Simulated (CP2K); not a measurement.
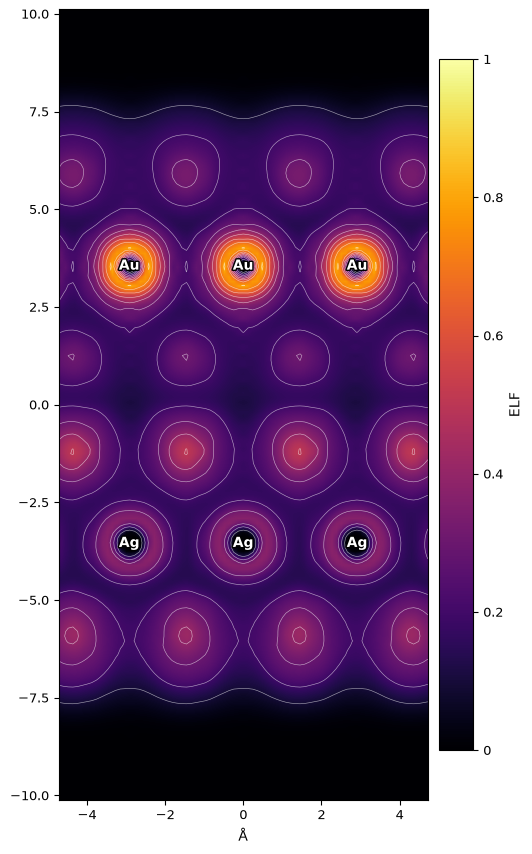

*AgAu (slab). ELF on the (100) plane of the calculation cell, a cut from vacuum to vacuum.*

Method: Kohn-Sham DFT of a periodic cell, PBE, GTH-PBE with UZH-DZVP basis (CP2K).

In a pseudopotential calculation such maps are meaningful between the atoms, not at the nuclei.

```cif
data_structure
_symmetry_space_group_name_H-M 'P 1'
_symmetry_Int_Tables_number 1
_cell_length_a 2.9152
_cell_length_b 2.9152
_cell_length_c 26.8266
_cell_angle_alpha 90.000
_cell_angle_beta 90.000
_cell_angle_gamma 120.000
_cell_volume 197.44
loop_
_atom_site_label
_atom_site_type_symbol
_atom_site_fract_x
_atom_site_fract_y
_atom_site_fract_z
_atom_site_occupancy
Au1 Au 0.33333 0.66667 0.27957 1
Ag1 Ag 0.66667 0.33333 0.36774 1
Au2 Au 0.00000 0.00000 0.45591 1
Ag2 Ag 0.33333 0.66667 0.54409 1
Au3 Au 0.66667 0.33333 0.63226 1
Ag3 Ag 0.00000 0.00000 0.72043 1
```

Read the bonding off the picture.

Answer.
- The plane passes through Ag and Au nuclei.
- Atoms just off the plane (Au, 0.8 Å away and Ag, 0.8 Å away) can leave unmarked features too.
- Au–Au (2.92 Å): the ELF is about 0.20 at the midpoint: no shared electron pair shows on this line.
- Ag–Ag (2.92 Å): the ELF is about 0.15 at the midpoint (no localised pair shows between them).
- The features right at Au lie inside the core regions, where the map follows smoothed inner orbitals and isn't to be read closely.

Time and hardware: the CP2K run behind this took 1.8 min of wall time on 4 MPI ranks of Arm Neoverse V1. Command: `OMP_NUM_THREADS=1 mpirun -n 4 cp2k.psmp -i agau_workfunction.inp -o agau_workfunction.out`. The host was shared with other jobs.
